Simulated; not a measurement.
**G0W0 on several functionals: WO3 (P6/mmm)**

One-shot GW is not self-consistent; how far does the start matter for WO3 (P6/mmm)?

Method: G0W0 on several functionals, plane waves, PAW.

## (1) Set-up

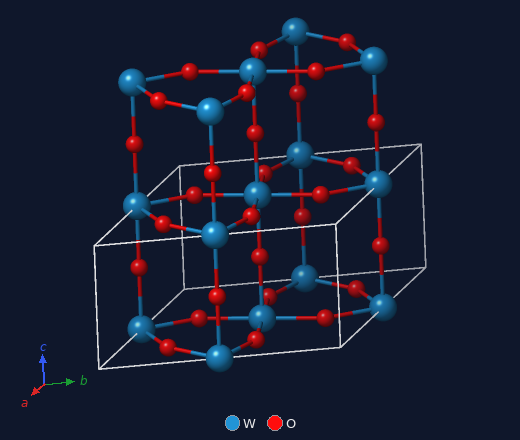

The cell as given, slightly off an axis (tungsten blue, oxygen red). 1×1×2 cells are drawn. Some periodic images of atoms are drawn too.

The cell and positions come from the Crystallography Open Database and are kept as given unless a step says otherwise. Spin-orbit coupling is left out unless a step names it. The default PAW set here is soft_2. Its files were made with PBE.

## (2) G0W0 on LDA

Now the one-shot GW correction: screening in the RPA, then the self-energy of the levels asked for.

This step: G0W0 on LDA, plane waves, PAW.

File input.yaml:

```yaml
crystal:
  lattice:
    - [7.298, 0.0, 0.0]
    - [-3.649, 6.3202533968, 0.0]
    - [0.0, 0.0, 3.899]
  atoms:
    - { symbol: W, position: [0.5, 0.0, 0.0] }
    - { symbol: W, position: [0.5, 0.5, 0.0] }
    - { symbol: W, position: [0.0, 0.5, 0.0] }
    - { symbol: O, position: [0.5, 0.0, 0.5] }
    - { symbol: O, position: [0.5, 0.5, 0.5] }
    - { symbol: O, position: [0.0, 0.5, 0.5] }
    - { symbol: O, position: [0.212, 0.424, 0.0] }
    - { symbol: O, position: [0.788, 0.212, 0.0] }
    - { symbol: O, position: [0.576, 0.788, 0.0] }
    - { symbol: O, position: [0.788, 0.576, 0.0] }
    - { symbol: O, position: [0.212, 0.788, 0.0] }
    - { symbol: O, position: [0.424, 0.212, 0.0] }
kpoints:
  mp_grid: { grid: [3, 3, 4] }
hamiltonian:
  xc: lda
scf:
  occupations: { method: fixed }
gw:
  n_empty_bands: 986
  ecut_chi: 180.0
  qp_bands: [v4, c4]
  qp_kpoints: band_edges
  screening: { model: contour_deformation }
```

The run is started by

```sh
dft run input.yaml --threads 3 --pin off --max-ram 92160MiB --backend cuda --events-out ev --progress --plain --runs-dir out --devices 1 --max-vram 13GiB
```

Numbers of over 12 decimals in the logs are rounded to 6 here.

The program printed:

```text
GPUs: using 1 of 1 available (devices: 1).
Engine: dft, x86_64-unknown-linux-gnu
Pseudopotentials: kind: paw
Pseudopotential: W, paw, valence charge 14, recommended cutoff 420 eV (normal), W.paw
Pseudopotential: O, paw, valence charge 6, recommended cutoff 420 eV (normal), O.paw
Functional definition: SPW92
  exchange = slater_x
  correlation = pw_c
device memory: the entry about to start is reckoned to put 3.2 GiB on a device that reports 66.8 GiB free (of which the cap on the GPU budget leaves the run 13.0 GiB)
GPU FFT provider: cuFFT
GPU libraries: cuBLAS 13.8.2, cuFFT 12.4.0, cuSOLVER 12.3.4
Crystal: 12 atoms, lattice volume = 179.842 Å³
Basis set: ecut = 420 eV, 3493 PW (Γ)
Bands: 60, of which v1, the nominal top of the filled ones, is band 48 counted from 1 (47 counted from 0)
Symmetry: 24 space group operations
Space group: P6/mmm (ITA 191), of the structure as read, at distance tolerance 5.6e-5 Å
k-points: 9 of 36
Non-local potential: W, projectors of the file, l = 0: 3, l = 1: 2, l = 2: 2, l = 3: 1
Non-local potential: O, projectors of the file, l = 0: 2, l = 1: 2, l = 2: 1
PAW form: soft (Blöchl's): semilocal exchange-correlation on the pseudo side does not see the compensation charge
PAW frozen core: W, regenerated for the run's functional, and the local potential with it (the file was generated under x = pbe(κ = 0.804, μ = 0.219515), c = pbe(β = 0.066725))
PAW frozen core: O, regenerated for the run's functional, and the local potential with it (the file was generated under x = pbe(κ = 0.804, μ = 0.219515), c = pbe(β = 0.066725))
PAW one-centre angular grid: W, 590 points (default); XC on 64 Gauss nodes
PAW one-centre angular grid: O, 110 points (default); XC on 64 Gauss nodes
Initial density: superposition of atomic densities (neutral atoms: chi_scale 0, normalization atom), corrected by the library's trained network
Initial wavefunctions: pseudopotential atomic-orbital guess
GPU buffer pool allocated for 67500 grid points (all kernels)
GPU transforms: local potential and band sums: pruned to the plane-wave sphere, on 50×50×27
Functional: x = slater, c = lda
SCF iter   1: F=—  HF=-35389.625902 eV  |F-HF|=—  |Δ(HF+E_count)|=         —  Δρ=1.92e-2  dr2=6.55e-1  ethr=1.77e-3  ⟨swp⟩=4.6  Hψ=1904  notcnv=0  defer=76
preconditioner: auto → Resta (q_TF=auto, 2.457 Å⁻¹)  ε∞=5.6  [insulator: Δε(μ)=0.172 eV  Ē_g=10.976 eV  n_scr=44 (ndim 8)  ℏωp=23.5 eV  f_vac=0.258  ε∞_Penn≈5.6  vacuum switching on, ρ_ref=8.7e-3 e/Å³]
SCF iter   2: F=—  HF=-35389.510705 eV  |F-HF|=—  |Δ(HF+E_count)|=   1.15e-1  Δρ=8.17e-3  dr2=9.84e-2  ethr=6.82e-4  ⟨swp⟩=2.0  Hψ=898  notcnv=0  defer=77
SCF iter   3: F=—  HF=-35389.490819 eV  |F-HF|=—  |Δ(HF+E_count)|=   1.99e-2  Δρ=2.22e-3  dr2=5.93e-3  ethr=1.02e-4  ⟨swp⟩=2.0  Hψ=786  notcnv=0  defer=84
SCF iter   4: F=—  HF=-35389.489520 eV  |F-HF|=—  |Δ(HF+E_count)|=   1.30e-3  Δρ=7.29e-4  dr2=9.12e-4  ethr=6.18e-6  ⟨swp⟩=2.8  Hψ=920  notcnv=0  defer=86
SCF iter   5: F=—  HF=-35389.489394 eV  |F-HF|=—  |Δ(HF+E_count)|=   1.27e-4  Δρ=2.82e-4  dr2=1.43e-4  ethr=9.50e-7  ⟨swp⟩=2.0  Hψ=774  notcnv=0  defer=59
SCF iter   6: F=—  HF=-35389.489409 eV  |F-HF|=—  |Δ(HF+E_count)|=   1.55e-5  Δρ=8.24e-5  dr2=2.25e-5  ethr=1.49e-7  ⟨swp⟩=2.0  Hψ=772  notcnv=0  defer=31
SCF iter   7: F=—  HF=-35389.489410 eV  |F-HF|=—  |Δ(HF+E_count)|=   4.54e-7  Δρ=3.96e-5  dr2=4.68e-6  ethr=2.35e-8  ⟨swp⟩=1.1  Hψ=510  notcnv=0  defer=31
SCF iter   8: F=-35389.489410 eV  HF=-35389.489410 eV  |F-HF|=1.26e-8  |Δ(HF+E_count)|=   1.48e-7  Δρ=4.53e-6  dr2=3.26e-8  ethr=1.04e-10  ⟨swp⟩=11.0  Hψ=2182  notcnv=0
SCF 1 converged in 8 iterations: F = -35389.489410 eV  dr2 = 3.26e-8
  greatest PAW one-centre occupation: 1.000 electrons in one spin orbital (limit 2), on the W atom at site 2 (counted from 0), in its partial waves of l = 0
device memory: the entry about to start is reckoned to put 4.1 GiB on a device that reports 61.9 GiB free (of which the cap on the GPU budget leaves the run 13.0 GiB)
NSCF: frozen V_eff on 9 k-points
the band table was solved once the SCF had ended and its energy, with any forces and stress, was formed, with the checks that follow a solve (2132 applications of the Hamiltonian). They found nothing against the state; the energy, forces and stress were not computed again (output.eigenvalues in the input reference)
device memory: the entry about to start is reckoned to put 7.3 GiB on a device that reports 61.3 GiB free (of which the cap on the GPU budget leaves the run 13.0 GiB)
NSCF: frozen V_eff on 9 k-points
G₀W₀ screening: q 1/9
[... further progress lines ...]
device memory: the entry about to start is reckoned to put 0.9 GiB on a device that reports 40.4 GiB free (of which the cap on the GPU budget leaves the run 13.0 GiB)
NSCF: frozen V_eff on 1 k-points
device memory: the entry about to start is reckoned to put 0.9 GiB on a device that reports 40.4 GiB free (of which the cap on the GPU budget leaves the run 13.0 GiB)
NSCF: frozen V_eff on 1 k-points
SCF converged after 8 iterations
Free energy (F): -35389.489410 eV
Harris-Foulkes:  -35389.489410 eV  (|F-HF|=1.26e-8)
Internal energy: -35389.489410 eV  (E = F + TS)
E sigma→0 (E₀):  -35389.489410 eV
Fermi energy:    4.634056 eV
--- Per-component energies (eV) ---
  E_band       = -1188.363067
  E_kinetic    = 2897.619434
  E_local      = -10065.552061  (includes V_loc(G=0)·N_el)
  E_nonlocal   = 457.154754
  E_hartree    = 3888.633762
  E_xc         = -1434.962258
  E_vxc        = -1539.081272  (∫ρ·V_xc dr)
  E_paw        = -26248.721022  (= ΣΔE_a)
  E_vpaw       = -715.792967  (= ΣTr[D̂ρ^β])
  E_aug_tail   = 0.022456  (compensation charges beyond the density's cutoff)
  E_ewald      = -4885.406227
  E_core_change = 1.721752  (= ΣΔE_core)
  E_smearing   = -0.000000  (= −TS)
  E_closure    = -0.000000  (closes the sum)
  Σ components = -35389.489410   (vs F -35389.489410, Δ=0.00e0)
--- Band table (eV; the first three rows and the last of 9) ---
  k-point 0: bands = [... 44 lower, 3.5494, 3.7067, 3.7507, 3.7507, 5.1227, 5.2414, 5.2414, 6.9968, ... 8 higher]
  k-point 1: bands = [... 44 lower, 3.3205, 3.9752, 4.0420, 4.0420, 7.0113, 7.0127, 7.0127, 7.0812, ... 8 higher]
  k-point 2: bands = [... 44 lower, 3.3301, 4.5570, 4.6341, 4.6341, 7.0254, 7.0254, 8.3539, 8.4029, ... 8 higher]
  k-point 8: bands = [... 44 lower, 3.7917, 4.3265, 4.4161, 4.4161, 7.0764, 8.5815, 8.5815, 8.5980, ... 8 higher]
--- G₀W₀: contour deformation, 8 samples at zero and on the imaginary axis and 1 off it, 36 q-points, 986 empty bands' worth ---
  eigenvalues of the whole cell's RPA ε∞ on this k-mesh (on a slab, of 1 + 4πα/V) = 8.5556, 8.5556, 15.8636; static W/v taken at q = 0 is 0.086087
  bands read: the sum over 1034 bands ends inside a degenerate multiplet in 2 slots, whose members it reads at an even weight; the widest, k=0: bands 1034 to 1035 (counted from 1) at 1/2 each
  gw.qp_kpoints: band_edges: 7 of 9 stored k-points solved, in 1 pass; an edge of the gap read off the rows below is read off those points alone
    valence top: of the k-points left out ik 1 came nearest to being solved in a further pass, in band 47 (counted from 1, as in the quasiparticle table): it holds the edge there only if its correction is more favourable than any solved in that band by at least 0.592 eV; those differ by 0.043 eV
    conduction bottom: of the k-points left out ik 1 came nearest to being solved in a further pass, in band 50 (counted from 1, as in the quasiparticle table): it holds the edge there only if its correction is more favourable than any solved in that band by at least 1.873 eV; those differ by 0.094 eV
    ik  band        ε_KS         Σx   Σc(E_QP)       V_xc       Z   E_QP_lin       E_QP  E_QP is
     0    45      3.5494   -26.2911     4.2351   -21.8486  0.6842     3.3404     3.3420  root
     0    46      3.7067   -25.5067     4.5336   -20.8029  0.6593     3.5354     3.5365  root
     0    47      3.7507   -25.6592     4.5057   -20.9809  0.6632     3.5768     3.5780  root
     0    48      3.7507   -25.6592     4.5057   -20.9809  0.6632     3.5768     3.5780  root
     0    49      5.1227   -15.4874    -4.3425   -20.4688  0.7498     5.7734     5.7617  root
     0    50      5.2414   -15.5870    -4.4352   -20.6714  0.7485     5.9030     5.8905  root
     0    51      5.2414   -15.5870    -4.4352   -20.6714  0.7485     5.9030     5.8905  root
     0    52      6.9968   -17.4359    -4.3115   -22.4590  0.7224     7.7258     7.7084  root
     2    45      3.3301   -26.1422     4.4457   -21.4700  0.6801     3.1016     3.1035  root
     2    46      4.5570   -26.0535     4.5882   -21.3123  0.6694     4.4031     4.4039  root
     2    47      4.6341   -26.1789     4.5812   -21.4512  0.6692     4.4867     4.4875  root
     2    48      4.6341   -26.1789     4.5812   -21.4512  0.6692     4.4867     4.4875  root
     2    49      7.0254   -17.4455    -4.3362   -22.4949  0.7216     7.7563     7.7386  root
     2    50      7.0254   -17.4455    -4.3362   -22.4949  0.7216     7.7563     7.7386  root
     2    51      8.3539   -17.5179    -4.8889   -23.0780  0.6785     9.0443     9.0249  root
     2    52      8.4029   -17.5301    -4.9588   -23.1612  0.6778     9.0943     9.0751  root
     3    45      3.4607   -26.0360     4.2894   -21.5487  0.6770     3.2613     3.2627  root
     3    46      3.6690   -25.4837     4.5760   -20.7334  0.6628     3.4936     3.4947  root
     3    47      3.6751   -25.7727     4.4545   -21.1288  0.6724     3.4844     3.4857  root
     3    48      3.7457   -25.4479     4.5339   -20.7471  0.6594     3.5777     3.5788  root
     3    49      5.2004   -15.5564    -4.3996   -20.6012  0.7489     5.8578     5.8456  root
     3    50      6.3518   -16.7052    -4.0812   -21.4132  0.7247     6.9917     6.9787  root
     3    51      6.3856   -16.7798    -4.0540   -21.4603  0.7228     7.0249     7.0120  root
     3    52      7.2145   -17.2081    -4.3156   -22.2101  0.7175     7.9180     7.9009  root
[...]
8    45      3.7917   -25.3537     4.5481   -20.6411  0.6618     3.6262     3.6272  root
     8    46      4.3265   -25.8299     4.5850   -21.0856  0.6666     4.1663     4.1672  root
     8    47      4.4161   -25.9544     4.5731   -21.2278  0.6679     4.2619     4.2627  root
     8    48      4.4161   -25.9544     4.5731   -21.2278  0.6679     4.2619     4.2627  root
     8    49      7.0764   -16.4449    -4.5137   -21.6459  0.7243     7.7804     7.7637  root
     8    50      8.5815   -16.9779    -5.2093   -22.8567  0.6775     9.2727     9.2511  root
     8    51      8.5815   -16.9779    -5.2093   -22.8567  0.6775     9.2727     9.2511  root
     8    52      8.5980   -16.9806    -5.3774   -23.0672  0.6841     9.3317     9.3073  root
```

Run time: 72 s. Hardware: 1 × NVIDIA H100 80GB HBM3 (shared by 6 runs) with 3 threads of AMD EPYC 7R13 (Zen 3), shared host; peak memory 3.2 GiB.

Numbers from this step:

```
bands summed                                 : 1034
RPA ε∞ on this mesh (eigenvalues)            : 8.556, 8.556, 15.86
plane waves in the screening matrix          : 975
q-points in the mesh                         : 36
G0W0 gap on the mesh                         : 1.274 eV
k of the valence top                         : 0, 0, -0.5
k of the conduction bottom                   : 0, 0, 0
starting gap on the mesh                     : 0.4886 eV
Z at the valence top                         : 0.6692
Z at the conduction bottom                   : 0.7498
least direct G0W0 gap on the computed points : 2.184 eV
```

The gap on the mesh goes from 0.49 eV to 1.27 eV, a correction of +0.79 eV. Between the two edge states, bare exchange in place of the xc potential would open the gap by 9.71 eV, and correlation takes back 8.92 eV.

[end of part 1 of 2]

[Paths, hosts, dates, memory and timing lines, banners, echoed tables and standing remarks are left out of the program output.]

[Logs are printed without paths, hosts, clocks, repeated set-up lines and the standing remarks that a program may print on its own settings, such as how far it seeks lower states.]

[Runs of the session that timed out or met a known fault of the program may be left out.]

[Cells called generated may have been cut or substituted from an entry of the Crystallography Open Database or the Materials Project.]

[Hosts, paths, dates, database ids (printed as entryN), source tags and the programs' standing remarks are cut or masked in the printed files.]
